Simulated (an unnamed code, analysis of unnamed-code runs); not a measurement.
# AlAs (F-43m): Zn_Al, q = −1, part 2 of 2

Wanted: the geometry of Zn_Al at charge −1 in AlAs (F-43m), and the states that it brings. We take a cell of 64 host atoms with 1 Al taken out and 1 Zn put in.

unnamed code; plane-wave PAW DFT, PBE; relaxation and single points of a defect supercell at fixed charge in a uniform background.

So far: The starting structure; Geometry, PBE.

## 3. Single point on the relaxed structure

Level of this step: plane-wave PAW DFT, PBE; single point of a charged defect supercell on the structure relaxed with PBE (unnamed code).

The relaxed structure is kept and the sampling changed to a 2×2×2 shifted mesh. This run also reports how far each state near the gap is spread.

The sampling is now a 2×2×2 shifted mesh.

qm1.point/input.yaml

```yaml
crystal:
  checkpoint: "../qm1.relax_smeared.run"
  host: checkpoint
total_charge: -1
basis:
  ecutwfc: 420
  xc_grid: 2
hamiltonian:
  xc: pbe
kpoints:
  mp_grid: { grid: [2, 2, 2], shift: [0.5, 0.5, 0.5] }
scf:
  occupations: { method: fermi_dirac, width: 0.01 }
  max_iter: 100
output:
  forces: true
  eigenvalues: true
  charged_corrections:
    epsilon: 9.5
    static_epsilon: 11.56
    defect_position: [0.5, 0.5, 0.5]
  eigenstates: { localisation: true }
  populations: true
  band_densities: [{ bands: [v1, v1] }, { bands: [c1, c1] }]
  write_density: true
  write_potential: true
  volumetric_format: npy
  elf: true
checkpoint:
  read: "../qm1.relax_smeared.run"
  write: "../qm1.point.run"
  compress: false
  write_wavefunctions: false
  write_every: 100000
```

The run is started by

```bash
> dft run input.yaml --threads 4 --pin off --max-ram 14131MiB --backend cpu --events-out ev --progress --plain --runs-dir out
```

Numbers of over 12 decimals in the logs are rounded to 6 here.

What it wrote:

```text
[...]
Warning: at least one further symmetry operation maps every atom of the structure, as the run holds it, onto an atom to within 2.13e-5 (fractional), and is not used: no operation is sought that the atoms, as the run holds them, miss by more than 2.00e-5, [...]
crystal.checkpoint: the structure is that of <dir>, a `relax` run, at its step 5: its result, under pbe at a charge of -1 e; 64 atoms read, 0 with a starting moment; crystal.structure_sha256 for this input is
[...]
Crystal: 64 atoms, lattice volume = 1503.393 Å³
Basis set: ecut = 420 eV, 29423 PW (Γ), exchange–correlation on 160×160×160 points (8 copies of the dense FFT grid, shifted against one another)
Bands: 357, of which v1, the nominal top of the filled ones, is band 293 counted from 1 (292 counted from 0)
Symmetry: 1 space group operations
[...]
k-points: 4 of 8 (time reversal used)
[...]
iter 1 solved again at ethr=1.78e-5 eV; its pass at ethr=3.10e-3 eV (dr2=1.04e-1 eV) is discarded
[...]
SCF iter   8: F=-175401.918809 eV  HF=-175401.918809 eV  |F-HF|=1.08e-7  |Δ(HF+E_count)|=   1.97e-6  Δρ=2.22e-6  dr2=6.45e-8  ethr=1.71e-11  ⟨swp⟩=9.0  Hψ=8973  notcnv=0
SCF 1 converged in 8 iterations: F = -175401.918809 eV  dr2 = 6.45e-8
[...]
SCF converged after 8 iterations
Free energy (F): -175401.918809 eV
[...]
Internal energy: -175401.918809 eV  (E = F + TS)
E sigma→0 (E₀):  -175401.918809 eV
Fermi energy:    6.938548 eV
[...]
--- Forces (eV/Å), atoms counted from 1 ---
  atom   1  Al    -0.00005178    -0.00029367    -0.00005806
  atom   2  Al     0.00331379    -0.00124041     0.00144414
  [... 5 atoms left out ...]
  atom   8  As     0.04219508     0.04241086    -0.04213169
  [... 19 atoms left out ...]
  atom  28  Al    -0.01140458    -0.00716499    -0.01103011
  [... 2 atoms left out ...]
  atom  31  As     0.04231373    -0.04241598     0.04207709
  [... 14 atoms left out ...]
  atom  46  As    -0.04205168    -0.04217485    -0.04225176
  [... 3 atoms left out ...]
  atom  50  Al    -0.00692648    -0.01125224    -0.01091581
  atom  51  Al     0.01155324    -0.01113132     0.00713093
  [... 1 atom left out ...]
  atom  53  As    -0.04227952     0.04207299     0.04210432
  [... 3 atoms left out ...]
  atom  57  Zn     0.00008535     0.00017665     0.00016236
  atom  58  Al     0.00740451     0.01090190    -0.01101716
  [... 1 atom left out ...]
  atom  60  Al     0.01112885     0.00642115    -0.01131925
  [... 4 atoms left out ...]
  max |Σ_I F_I| component: 4.46e-6 eV/Å
--- Charged-cell corrections in eV (Makov–Payne, q = -1.000 e, ε = 9.500 of the electrons, 11.560 with the ions) ---
[...]
E_corr1          = +0.187706  (monopole, q²α_M/2εL)
  F Makov-Payne    = n/a  (the rows are of the electrons' constant alone; dft place-levels tells what screens the charge)
[...]
--- Band table (eV) ---
[...]
[... further k-points left out ...]
--- Löwdin populations: 64 sites ---
  site symbol       q [e]
     0     Al      2.6203
     1     Al      2.6201
  [... 5 atoms left out ...]
     7     As     15.5739
  [... 19 atoms left out ...]
    27     Al      2.6218
  [... 2 atoms left out ...]
    30     As     15.5739
  [... 14 atoms left out ...]
    45     As     15.5739
  [... 3 atoms left out ...]
    49     Al      2.6218
    50     Al      2.6218
  [... 1 atom left out ...]
    52     As     15.5739
  [... 3 atoms left out ...]
    56     Zn     10.7715
    57     Al      2.6218
  [... 1 atom left out ...]
    59     Al      2.6218
  [... 4 atoms left out ...]
  spilling = 0.003103 (of n_electrons = 586.000000)
--- Band densities, each state counted as filled ---
  window                                       electrons  max residual (eV)  cut levels
  bands: [v1, v1]                               2.000000             1.6e-9           4
  bands: [c1, c1]                               2.000000             9.0e-5           4
```

Elapsed: 2.5 min, on 4 threads of Arm Neoverse V2, shared host; peak memory 8.6 GiB.

Reading the cycles: dr2 is the Hartree energy of the density residual (eV), the measure of convergence; HF is the Harris–Foulkes estimate of the energy, which meets the free energy F at convergence.

Under PBE at a 2×2×2 shifted mesh the largest force component on this structure is 0.04 eV/Å.

From eigenstates.tsv, first k-point; energies on the run's zero. The participation number counts the atoms that a state is spread over, of 64; bands count from 0.

| spin | band | energy (eV) | occupation | participation | largest share on | share |
| --- | --- | --- | --- | --- | --- | --- |
| both | 287 | 5.404 | 2.00 | 14.4 | As8 | 0.22 |
| both | 288 | 5.518 | 2.00 | 46.4 | As16 | 0.03 |
| both | 289 | 5.636 | 2.00 | 39.3 | As31 | 0.07 |
| both | 290 | 5.636 | 2.00 | 39.3 | As53 | 0.06 |
| both | 291 | 5.945 | 2.00 | 32.6 | As31 | 0.10 |
| both | 292 | 5.945 | 2.00 | 32.6 | As53 | 0.09 |
| both | 293 | 7.936 | 0.00 | 57.8 | Al1 | 0.03 |
| both | 294 | 7.936 | 0.00 | 58.7 | Al2 | 0.02 |
| both | 295 | 7.936 | 0.00 | 58.6 | Al3 | 0.03 |
| both | 296 | 8.158 | 0.00 | 59.1 | Al9 | 0.02 |
| both | 297 | 8.532 | 0.00 | 58.4 | Al49 | 0.03 |

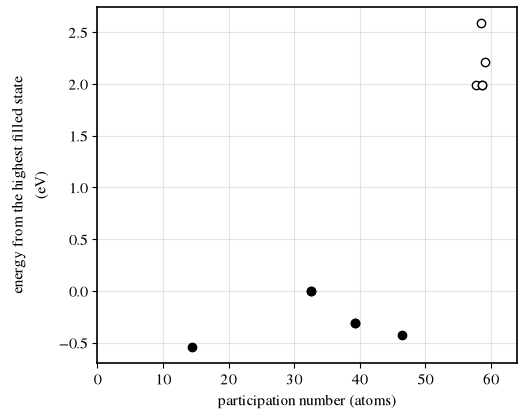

States next to the filling edge at the first k-point: energy against spread. Filled marks are occupied, open marks empty.

Under PBE at the first k-point of a 2×2×2 shifted mesh, the highest filled state is spread over 33 of 64 atoms, and the lowest empty one, 1.99 eV above it, is spread over 58 of 64 atoms.

Löwdin populations of the atoms near the centre, and their excess over far atoms of the same element, which can also hold differences between inequivalent host sites (the log counts sites from 0):

| atom | distance from the centre (Å) | electrons | excess |
| --- | --- | --- | --- |
| Zn57 | 0.01 | 10.771 | - |
| As53 | 2.47 | 15.574 | 0.220 |
| As31 | 2.48 | 15.574 | 0.220 |
| As46 | 2.49 | 15.574 | 0.220 |
| As8 | 2.49 | 15.574 | 0.220 |
| Al60 | 4.03 | 2.622 | 0.001 |
| Al50 | 4.03 | 2.622 | 0.001 |
| Al51 | 4.03 | 2.622 | 0.001 |

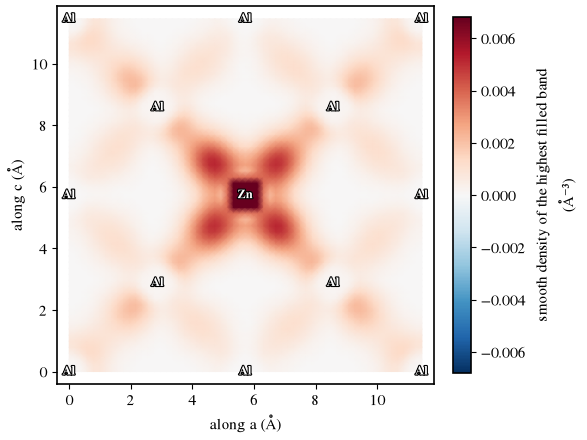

Smooth density of the highest filled band in the ac plane at fractional y = 0.500, through the centre, with atoms of Al and Zn within 0.45 Å of it.

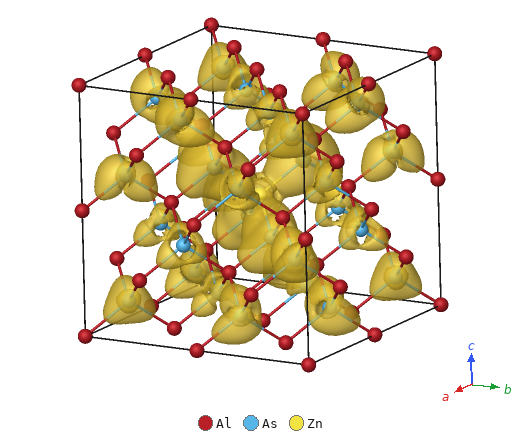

Surfaces of smooth density of the highest filled band = ±0.0032 Å⁻³, which hold about 50 % of the integral of its size. The two colours are the two signs. Bonds to atoms that aren't drawn are left out.

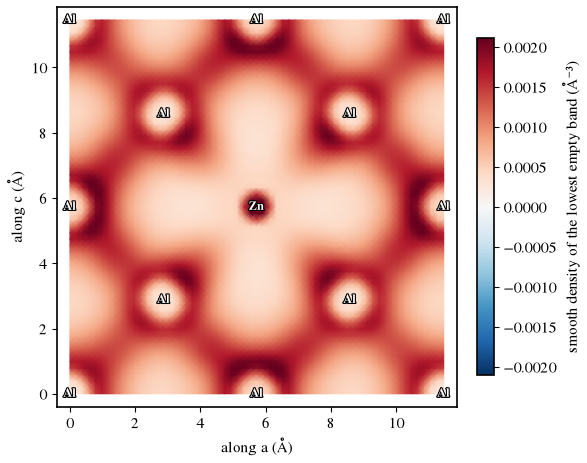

Smooth density of the lowest empty band in the ac plane at fractional y = 0.500, through the centre, with atoms of Al and Zn within 0.45 Å of it.

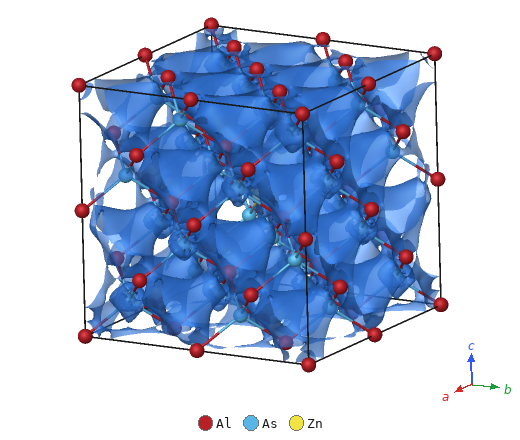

Surfaces of smooth density of the lowest empty band = ±0.0016 Å⁻³, which hold about 50 % of the integral of its size. The two colours are the two signs. Bonds to atoms that aren't drawn are left out.

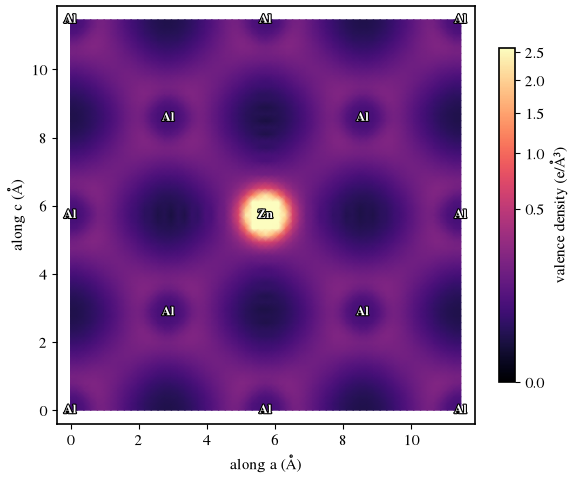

Valence density in the ac plane at fractional y = 0.500, through the centre, with atoms of Al and Zn within 0.45 Å of it. It is the smooth field of the valence electrons, not physical close to the nuclei. The colour scale is stretched toward low values.

From the caveats of place-levels on the PBE run of this state at a 2×2×2 shifted mesh, each cut to its opening words:

- charge −1: it parts from the run at its places by a charge that spreads by about 3.8 Å along one vector (2 Å or more is wide), by its potential at epsilon 9.5, taken for [...]

## 4. Results

```yaml
charge: −1
total_moment: none, the run has no spin polarisation
energy_gained_in_the_first_finished_relaxation_of_this_state_as_set_up: 0.85 eV, from the randomly displaced start
largest_displacement_from_the_ideal_sites: 0.03 Å
neighbours_of_zn57: As 2.48, As 2.48, As 2.48, As 2.48, Al 4.03, Al 4.03, Al 4.03, Al 4.03, Al 4.03, Al 4.03, Al 4.03, Al 4.03, Al 4.03, Al 4.03 Å
move_of_zn57_off_its_site: 0.00 Å
highest_filled_state_at_the_first_k_point: spread over 33 of 64 atoms
lowest_empty_state_at_the_first_k_point: 1.99 eV above it, spread over 58 of 64 atoms
```

**Reading.** At charge −1 the cell relaxes by 0.85 eV from its start (a figure that depends in part on that start) in its first finished relaxation; after the last one (PBE) atoms stand up to 0.03 Å from the ideal sites; at the first k-point the highest filled state is spread over 33 of 64 atoms and the lowest empty one lies 1.99 eV above it. place-levels (PBE) holds charge −1 at 0 μB, and puts (0/−1) at 0.10 eV above the valence top, with a gap of 1.50 eV. The energy fell by 0.845 eV from the randomly displaced start; against the sites as typed, Al12 ends farthest off, by 0.03 Å, once the mean shift is taken out. Against a neutral run at the same places, place-levels reads the difference in charge as wide (3.75 Å where it is widest against the cell, wide from 1.98 Å); the carrier so read can be that of either run. Keep in mind: PBE makes the gap too small and tends to spread out bound carriers.

[Logs are printed without paths, hosts, clocks, repeated set-up lines and the standing remarks that a program may print on its own settings, such as how far it seeks lower states.]

[Hosts, paths, dates, database ids (printed as entryN), source tags and the programs' standing remarks are cut or masked in the printed files.]

[A defect's name tells the site on which it was built; relaxed atoms can leave that site.]

[For some hosts the program warned that the k-mesh of the response run may be too coarse for force constants and the static dielectric constant; such warnings are not shown here.]
